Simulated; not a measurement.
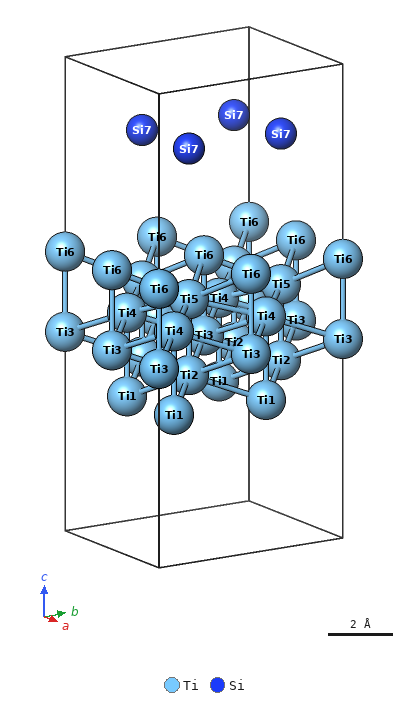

*The structure as given in the input (ball-and-stick view of the 2 × 2 repeat of the cell, with the vacuum cut short, seen slightly off an axis; atoms are numbered from 1 in the order of the input). An atom can appear more than once, as a periodic image.*

Ti6Si: single-point calculation (part 1 of 4)

- system: Ti6Si (slab, 7 atoms in the cell)
- method: DFT LDA, scalar-relativistic, plane waves, PAW, PAW set soft_1, spin-polarised

The structure derives from an entry of the Crystallography Open Database. Figures and captions count atoms from 1; the log counts them from 0 in places.

## Input file
```yaml
crystal:
  lattice:
    - [4.4761187327, 0.0, 0.0]
    - [-2.2380593663, 3.8764325329, 0.0]
    - [0.0, 0.0, 21.3888628797]
  atoms:
    - { symbol: Ti, position: [0.6666666667, 0.3333333333, 0.1870132144] }
    - { symbol: Ti, position: [0.3333333333, 0.6666666667, 0.2297309557] }
    - { symbol: Ti, position: [0.0, 0.0, 0.2724486969] }
    - { symbol: Ti, position: [0.6666666667, 0.3333333333, 0.3119457425] }
    - { symbol: Ti, position: [0.3333333333, 0.6666666667, 0.343319167] }
    - { symbol: Ti, position: [0.0, 0.0, 0.3922070531] }
    - { symbol: Si, position: [0.3333333333, -0.3333333333, 0.5684670077], spin: 2.0 }
basis:
  ecutwfc: 420
kpoints:
  mp_grid: { grid: [6, 6, 1] }
hamiltonian:
  xc: lda
  pseudopotentials: { kind: paw, paw: { folder: soft_1 } }
scf:
  occupations: { method: gaussian, width: 0.1 }
output:
  forces: true
  eigenvalues: true
  populations: true
  write_density: true
  write_potential: true
  elf: true
  volumetric_format: npy
magnetization:
  spin_polarized: true
efield:
  axis: 3
  dipole_correction: true
  ramp_width: 0.04
```

Launched with:
```bash
dft run input.yaml --threads 1 --pin off --max-ram 3072MiB --backend cpu --events-out ev --progress --plain --runs-dir out
```

## Log
```
Warning: [file] the record states the generating functional pbe (its physics header spells it `PBE`), which answers neither for hamiltonian.xc's functional nor for the lda family's — results may be inconsistent (PPs are generated against a specific XC)
Warning: [file] the record states the generating functional pbe (its physics header spells it `PBE`), which answers neither for hamiltonian.xc's functional nor for the lda family's — results may be inconsistent (PPs are generated against a specific XC)
Engine: dft, x86_64-unknown-linux-gnu
Pseudopotentials: kind: paw
Pseudopotential: Ti, paw, valence charge 12, recommended cutoff 420 eV (normal), [file]
Pseudopotential: Si, paw, valence charge 4, recommended cutoff 420 eV (normal), [file]
Functional definition: SPW92
  exchange = slater_x
  correlation = pw_c
Crystal: 7 atoms, lattice volume = 371.126 Å³
Basis set: ecut = 420 eV, 7289 PW (Γ)
Bands: 47, of which v1, the nominal top of the filled ones, is band 38 counted from 1 (37 counted from 0)
Symmetry: 6 space group operations
k-points: 7 of 36 (time reversal used)
Non-local potential: Ti, projectors of the file, l = 0: 3, l = 1: 2, l = 2: 3, l = 3: 1
Non-local potential: Si, projectors of the file, l = 0: 2, l = 1: 2, l = 2: 1
PAW form: soft (Blöchl's): semilocal exchange-correlation on the pseudo side does not see the compensation charge
PAW frozen core: Ti, regenerated for the run's functional, and the local potential with it (the file was generated under x = pbe(κ = 0.804, μ = 0.2195149727645171), c = pbe(β = 0.06672455060314922))
PAW frozen core: Si, regenerated for the run's functional, and the local potential with it (the file was generated under x = pbe(κ = 0.804, μ = 0.2195149727645171), c = pbe(β = 0.06672455060314922))
PAW one-centre angular grid: Ti, 590 points (default); XC on 64 Gauss nodes
PAW one-centre angular grid: Si, 110 points (default); XC on 64 Gauss nodes
Starting moments: Σ|m| = 2 μB on 1 of 7 sites
Initial wavefunctions: pseudopotential atomic-orbital guess
Functional: x = slater, c = lda
```

Run time: the LDA single point behind this (7 atoms in its input) took 1.9 min of wall time on one thread of AMD EPYC 9R45 (Zen 5), with a peak memory of 0.86 GiB. The host was shared with other jobs. The program was a development build.
